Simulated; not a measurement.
# FH3NSSi radical: one molecule under many settings, part 2 of 2

Gaussian basis; the settings change from run to run. Earlier steps stand in the parts before.

## 7. CAM-B3LYP/aug-cc-pVTZ

This run has finite nuclei, relativity set to none, high accuracy.

Input file in.yaml:

```yaml
crystal:
  periodic: [false, false, false]
  atoms:
    - {symbol: N, position_ang: [-0.931563, -0.466693, -0.129215]}
    - {symbol: Si, position_ang: [0.601168, 0.184839, 0.167153]}
    - {symbol: F, position_ang: [0.685540, 1.172605, 1.418661]}
    - {symbol: S, position_ang: [1.058503, 1.337297, -1.537904]}
    - {symbol: H, position_ang: [-1.701023, 0.066075, -0.498041]}
    - {symbol: H, position_ang: [-1.164183, -1.425509, 0.066359]}
    - {symbol: H, position_ang: [1.512859, -0.936614, 0.467387]}
basis:
  gaussian: {orbitals: aug-cc-pVTZ, nuclear_model: gaussian}
magnetization: {spin_polarized: true, initial_magnetization: 1}
hamiltonian: {xc: {name: CAM-B3LYP}, pseudopotentials: {relativity: none}}
accuracy: high
output: {forces: true}
```

Started as:

```bash
$ dft run in.yaml --threads 4 --pin off --events-out ev --progress --plain --max-ram 10444MiB
```

The log of the run:

```text
Functional definition: CAM-B3LYP
  name "CAM-B3LYP"
  cite "Yanai, Tew & Handy, Chem. Phys. Lett. 393, 51 (2004) doi:10.1016/j.cplett.2004.06.011"
  cite "Iikura, Tsuneda, Yanai & Hirao, J. Chem. Phys. 115, 3540 (2001) doi:10.1063/1.1383587"
  cite "Becke, Phys. Rev. A 38, 3098 (1988) doi:10.1103/PhysRevA.38.3098"
  cite "Lee, Yang & Parr, Phys. Rev. B 37, 785 (1988) doi:10.1103/PhysRevB.37.785"
  cite "Vosko, Wilk & Nusair, Can. J. Phys. 58, 1200 (1980) doi:10.1139/p80-159"
  parameter alpha = 0.19
  parameter beta = 0.46
  parameter omega = 0.33/bohr
  parameter ac = 0.81
  # Exact exchange under (alpha + beta erf(omega r))/r, Becke's under what is left of 1/r.
  exchange = (1 - alpha - beta)*b88_x + beta*b88_x_sr(omega) + alpha*exact_x + beta*exact_x_lr(omega)
  correlation = (1 - ac)*vwn5_c + ac*lyp_c
3963 factors; integrals over basis functions are off by at most 3.8e-9 eV
743 factors; integrals over basis functions are off by at most 2.8e-9 eV
mean field evaluation 1: about -22966.0319 eV, gradient 4.6e1 eV
mean field evaluation 2: about -22958.6182 eV, gradient 6.0e1 eV
mean field evaluation 4: about -22972.9026 eV, gradient 2.6e0 eV
mean field evaluation 8: about -22972.9801 eV, gradient 1.2e-1 eV
mean field evaluation 16: about -22972.9818 eV, gradient 1.6e-2 eV
mean field evaluation 32: about -22972.9820 eV, gradient 1.6e-5 eV
mean field -22972.98198545 eV, -844.2415163188 hartree, gradient 4.5e-8 eV, S^2 0.754585; 2 other end points of the search recorded, 0 dependent functions left out
the calculation of the forces begins
reference -22972.98200740 eV, -844.2415171253 hartree; 25, 24 occupied and 236, 237 virtual orbitals, 3963 factors
Total energy: -22972.98200740 eV, -844.2415171253 hartree
Atom 0 at    -0.931563    -0.466693    -0.129215 Å, force    -0.118260    -0.042584    -0.014314 eV/Å
Atom 1 at     0.601168     0.184839     0.167153 Å, force     0.054965    -0.424043    -0.060268 eV/Å
Atom 2 at     0.685540     1.172605     1.418661 Å, force     0.015074     0.206496     0.225460 eV/Å
Atom 3 at     1.058503     1.337297    -1.537904 Å, force     0.082379     0.151206    -0.153913 eV/Å
Atom 4 at    -1.701023     0.066075    -0.498041 Å, force     0.011834    -0.033910     0.015030 eV/Å
Atom 5 at    -1.164183    -1.425509     0.066359 Å, force    -0.010116     0.044130     0.010910 eV/Å
Atom 6 at     1.512859    -0.936614     0.467387 Å, force    -0.035875     0.098705    -0.022904 eV/Å
Dipole moment:    -0.329436    -0.388955    -0.071368 e Å
```

Run time: 31 s. Hardware: 4 threads of Intel Xeon 6975P-C, shared host; peak memory 2.8 GiB.

Largest force 0.432 eV/Å, dipole 2.47 D, ⟨S²⟩ 0.755.

## 8. B97/def2-mTZVP

Set apart from the defaults: restricted open-shell orbitals, a point charge of -1.00 e beside it, the search for lower states set to off.

in.yaml: that of step 7 with these lines changed.

```diff
@@ -11,6 +11,6 @@
 basis:
-  gaussian: {orbitals: aug-cc-pVTZ, nuclear_model: gaussian}
-magnetization: {spin_polarized: true, initial_magnetization: 1}
-hamiltonian: {xc: {name: CAM-B3LYP}, pseudopotentials: {relativity: none}}
-accuracy: high
+  gaussian: {orbitals: def2-mTZVP, point_charges: [{charge: -1.00, position_ang: [6.135, 0.587, 0.696]}]}
+magnetization: {spin_polarized: false, initial_magnetization: 1}
+hamiltonian: {xc: {name: B97}}
+scf: {lower_state_search: off}
 output: {forces: true}
```

The command is unchanged.

The log of the run:

```text
Functional definition: B97
  name "B97"
  cite "Becke, J. Chem. Phys. 107, 8554 (1997) doi:10.1063/1.475007"
  parameter cx = 0.1943
  parameter cx0 = 0.8094
  parameter cx1 = 0.5073
  parameter cx2 = 0.7481
  parameter css0 = 0.1737
  parameter css1 = 2.3487
  parameter css2 = -2.4868
  parameter cos0 = 0.9454
  parameter cos1 = 0.7471
  parameter cos2 = -4.5961
  exchange = spin_sum(e_x_unif_s*poly(b97_u_x, cx0, cx1, cx2)) + cx*exact_x
  correlation = spin_sum(e_c_pw_same_spin*poly(b97_u_same, css0, css1, css2))
      + integral(e_c_pw_opposite_spin*poly(b97_u_opposite, cos0, cos1, cos2))
these checks for a lower state are left out or cut short: stability, starts, cluster_reference, orbital_swaps, neighbouring_geometries, increment
783 factors; integrals over basis functions are off by at most 1.1e-3 eV
mean field evaluation 1: about -22960.9852 eV, gradient 6.7e1 eV
mean field evaluation 2: about -22960.9918 eV, gradient 6.7e1 eV
mean field evaluation 4: about -22966.3848 eV, gradient 2.7e1 eV
mean field evaluation 8: about -22968.7945 eV, gradient 1.1e0 eV
mean field evaluation 16: about -22968.8017 eV, gradient 4.3e-2 eV
mean field -22968.80172635 eV, -844.0878946304 hartree, gradient 2.6e-6 eV, S^2 0.750000; 0 other end points of the search recorded, 0 dependent functions left out
the calculation of the forces begins
reference -22968.80174950 eV, -844.0878954813 hartree; 25, 24 occupied and 66, 67 virtual orbitals, 783 factors
Total energy: -22968.80174950 eV, -844.0878954813 hartree
Atom 0 at    -0.931563    -0.466693    -0.129215 Å, force    -0.454433    -0.092862    -0.086588 eV/Å
Atom 1 at     0.601168     0.184839     0.167153 Å, force     1.037081    -0.297546     0.014378 eV/Å
Atom 2 at     0.685540     1.172605     1.418661 Å, force    -0.167756     0.337437     0.497793 eV/Å
Atom 3 at     1.058503     1.337297    -1.537904 Å, force    -0.025848     0.168350    -0.365577 eV/Å
Atom 4 at    -1.701023     0.066075    -0.498041 Å, force    -0.183775     0.061558    -0.046824 eV/Å
Atom 5 at    -1.164183    -1.425509     0.066359 Å, force    -0.056785    -0.180239     0.021270 eV/Å
Atom 6 at     1.512859    -0.936614     0.467387 Å, force    -0.130067     0.019520    -0.034801 eV/Å
Dipole moment:    -0.235547    -0.446433    -0.010607 e Å
Checks for a lower state left out: stability, starts, cluster_reference, orbital_swaps, neighbouring_geometries, increment
```

It took 1.9 s on 4 threads of Intel Xeon 6975P-C, shared host.

Largest force 1.079 eV/Å, dipole 2.43 D.

## 9. RPA/x2c-TZVPPall

Options: charge -1, multiplicity 1.

in.yaml: that of step 8 with these lines changed.

```diff
@@ -11,6 +11,5 @@
 basis:
-  gaussian: {orbitals: def2-mTZVP, point_charges: [{charge: -1.00, position_ang: [6.135, 0.587, 0.696]}]}
-magnetization: {spin_polarized: false, initial_magnetization: 1}
-hamiltonian: {xc: {name: B97}}
-scf: {lower_state_search: off}
-output: {forces: true}
+  gaussian: {orbitals: x2c-TZVPPall}
+total_charge: -1
+hamiltonian: {xc: {name: HF}}
+correlation: {method: rpa}
```

The command is unchanged.

The log of the run:

```text
Functional definition: HF
  name "HF"
  cite "Fock, Z. Phys. 61, 126 (1930) doi:10.1007/BF01340294"
  parent pbe
  exchange = exact_x
  correlation = 0
1130 factors; integrals over basis functions are off by at most 1.1e-3 eV
mean field evaluation 1: about -22967.9221 eV, gradient 2.9e1 eV
mean field evaluation 2: about -22968.1415 eV, gradient 3.0e1 eV
mean field evaluation 4: about -22970.6115 eV, gradient 2.7e0 eV
mean field evaluation 8: about -22970.6540 eV, gradient 1.9e-1 eV
mean field evaluation 16: about -22970.6542 eV, gradient 1.1e-6 eV
mean field -22970.65415231 eV, -844.1559700287 hartree, gradient 1.1e-6 eV, S^2 0.000000; 0 other end points of the search recorded, 0 dependent functions left out
12 core orbitals not correlated: weight in the atoms' cores, before any rotation towards them, 1.000 or more for the frozen orbitals, at most 0.000 for the correlated occupied ones
reference -22970.65415231 eV, -844.1559700287 hartree; 13, 13 occupied and 163, 163 virtual orbitals, 1130 factors
Total energy: -22995.08079250 eV, -845.0536324987 hartree
Relativity: scalar
```

Run time: 1.2 s. Hardware: 4 threads of Intel Xeon 6975P-C, shared host.

## 10. revPBE/ANO-RCC-VTZP

Set apart from the defaults: density fitting with cc-pVTZ-jkfit.

in.yaml: that of step 9 with these lines changed.

```diff
@@ -11,5 +11,5 @@
 basis:
-  gaussian: {orbitals: x2c-TZVPPall}
-total_charge: -1
-hamiltonian: {xc: {name: HF}}
-correlation: {method: rpa}
+  gaussian: {orbitals: ANO-RCC-VTZP, fitting: {mean_field: cc-pVTZ-jkfit}}
+magnetization: {spin_polarized: true, initial_magnetization: 1}
+hamiltonian: {xc: {name: revPBE}}
+output: {forces: true}
```

Launched as before.

The log of the run:

```text
Functional definition: revPBE
  name "revPBE"
  cite "Zhang & Yang, Phys. Rev. Lett. 80, 890 (1998) doi:10.1103/PhysRevLett.80.890"
  cite "Perdew, Burke & Ernzerhof, Phys. Rev. Lett. 77, 3865 (1996) doi:10.1103/PhysRevLett.77.3865"
  parameter kappa = 1.245
  parameter beta = 0.06672455060314922
  exchange = pbe_x(kappa = kappa, mu = beta*pi^2/3)
  correlation = pbe_c(beta = beta)
490 factors; integrals over basis functions are off by at most 4.3e-1 eV
mean field evaluation 1: about -23007.9916 eV, gradient 5.4e1 eV
mean field evaluation 2: about -22960.6181 eV, gradient 1.0e2 eV
mean field evaluation 4: about -23017.7744 eV, gradient 1.1e1 eV
mean field evaluation 8: about -23018.5345 eV, gradient 1.8e-1 eV
mean field evaluation 16: about -23018.5382 eV, gradient 1.3e-3 eV
mean field evaluation 32: about -23018.5199 eV, gradient 1.4e0 eV
mean field -23018.53815405 eV, -845.9156746357 hartree, gradient 8.2e-6 eV, S^2 0.754269; 4 other end points of the search recorded, 0 dependent functions left out
the calculation of the forces begins
reference -23018.53823116 eV, -845.9156774694 hartree; 25, 24 occupied and 145, 146 virtual orbitals, 490 factors
Total energy: -23018.53823116 eV, -845.9156774694 hartree
Relativity: scalar
Atom 0 at    -0.931563    -0.466693    -0.129215 Å, force    -0.434977    -0.175041    -0.007288 eV/Å
Atom 1 at     0.601168     0.184839     0.167153 Å, force     0.726244    -0.195098    -0.635299 eV/Å
Atom 2 at     0.685540     1.172605     1.418661 Å, force     0.009458     0.662402     0.959812 eV/Å
Atom 3 at     1.058503     1.337297    -1.537904 Å, force     0.030571     0.106555    -0.257984 eV/Å
Atom 4 at    -1.701023     0.066075    -0.498041 Å, force    -0.296335     0.174608    -0.146547 eV/Å
Atom 5 at    -1.164183    -1.425509     0.066359 Å, force    -0.121489    -0.378639     0.025092 eV/Å
Atom 6 at     1.512859    -0.936614     0.467387 Å, force     0.086527    -0.194787     0.062213 eV/Å
Dipole moment:    -0.422716    -0.430253    -0.013688 e Å
```

It took 3 s on 4 threads of Intel Xeon 6975P-C, shared host.

Largest force 1.166 eV/Å, dipole 2.90 D, ⟨S²⟩ 0.754.

## 11. All runs side by side

```
                level  charge  multiplicity               geometry  functions  energy (eV)   time
       B97M-V/cc-pVDZ       0             2                relaxed         79   -22964.722  1.1 s
    r2SCANh/def2-TZVP      -1             1                 shaken        154   -22972.289  1.1 s
      PBE0-DH/cc-pVDZ       1             1                 shaken         79   -22946.481  2.2 s
        wB97M-V/6-31G       0             2                relaxed         50   -22964.251  3.5 s
   HSE06/ANO-RCC-VTZP       0             2                relaxed        170   -23011.579  8.5 s
CAM-B3LYP/aug-cc-pVTZ       0             2                relaxed        261   -22972.982   31 s
       B97/def2-mTZVP       0             2  relaxed, point charge         91   -22968.802  1.9 s
     RPA/x2c-TZVPPall      -1             1                relaxed        188   -22995.081  1.2 s
  revPBE/ANO-RCC-VTZP       0             2                relaxed        170   -23018.538    3 s
```

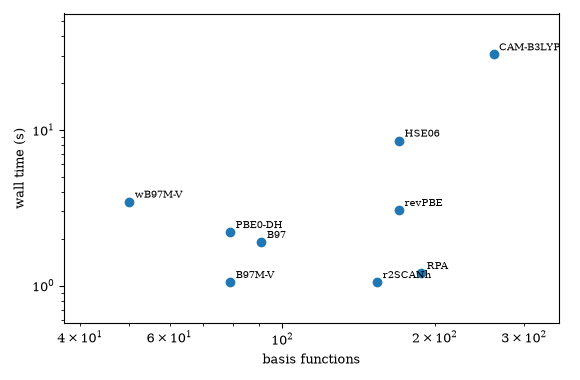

Wall time against the number of basis functions (shared host).

## 12. Results

The summary covers parts 1 to 2.

| quantity | value |
| --- | --- |
| runs | 9 |
| quickest | B97M-V/cc-pVDZ, 1.1 s |
| slowest | CAM-B3LYP/aug-cc-pVTZ, 31 s |
| spread of total energies, same state and geometry | 54.3 eV |
| dipole, same state and geometry | 2.47 to 2.90 D |

In words: CAM-B3LYP/aug-cc-pVTZ took 29 times as long as B97M-V/cc-pVDZ. The jobs differ in tasks and options as well as level. The totals spread over 54 eV; they can't be compared across methods or bases. Some of these runs are scalar-relativistic and others not, which shifts the totals of all-electron atoms past neon by several eV an atom and more; core potentials, where a basis has them, take the core out of the total altogether. At the PBE0-D4/def2-TZVP geometry and in the same state, the sound runs without point charges leave forces up to 1.17 eV/Å (revPBE/ANO-RCC-VTZP).
